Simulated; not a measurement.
System: C (slab).

```yaml
crystal:
  lattice:
    - [2.46514, 0.00000, 0.00000]
    - [-1.23257, 2.13487, 0.00000]
    - [0.00000, 0.00000, 46.22162]
  atoms:
    - { symbol: C, position: [0.00000, 0.00000, 0.39021] }
    - { symbol: C, position: [0.66667, 0.33333, 0.39020] }
    - { symbol: C, position: [0.00000, 0.00000, 0.46344] }
    - { symbol: C, position: [0.33333, 0.66667, 0.46345] }
    - { symbol: C, position: [0.00000, 0.00000, 0.53656] }
    - { symbol: C, position: [0.66667, 0.33333, 0.53655] }
    - { symbol: C, position: [0.00000, 0.00000, 0.60979] }
    - { symbol: C, position: [0.33333, 0.66667, 0.60980] }
```

Level of theory: DFT PBE+D3(BJ), scalar-relativistic, plane waves, PAW.

Question: Predict the valence pseudo-density and electron localisation function between the atoms.

Answer: C–C (1.42 Å): ρ at the midpoint is about 2 e/Å³; the ELF peaks at about 0.95 between the atoms: localised, covalent bonding.

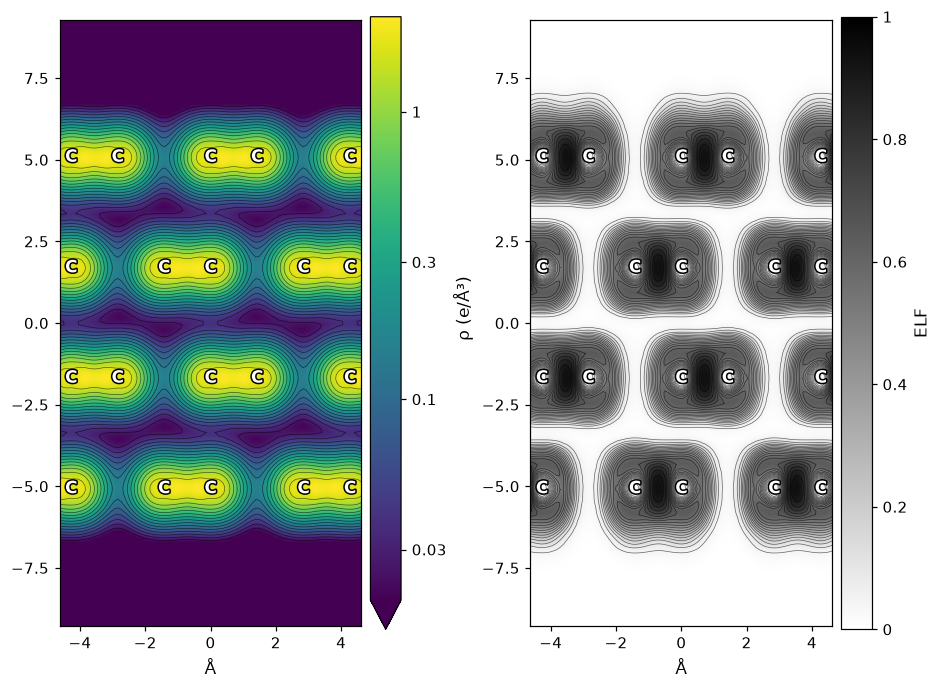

Computed valence pseudo-density and electron localisation function on the (110) plane of the calculation cell, a cut from vacuum to vacuum, in this order. 

The density is the valence pseudo-density of a PAW calculation; it isn't the true density close to the nuclei.

The PBE+D3(BJ) cell relaxation behind this (8 atoms in its input) took 37 s on 2 threads of Arm Neoverse V2, with a peak memory of 0.56 GiB. Command: `dft run input.yaml --threads 2 --pin off --max-ram 5120MiB --backend cpu --events-out ev --progress --plain --runs-dir out`. The host was shared, and the program was a development build.
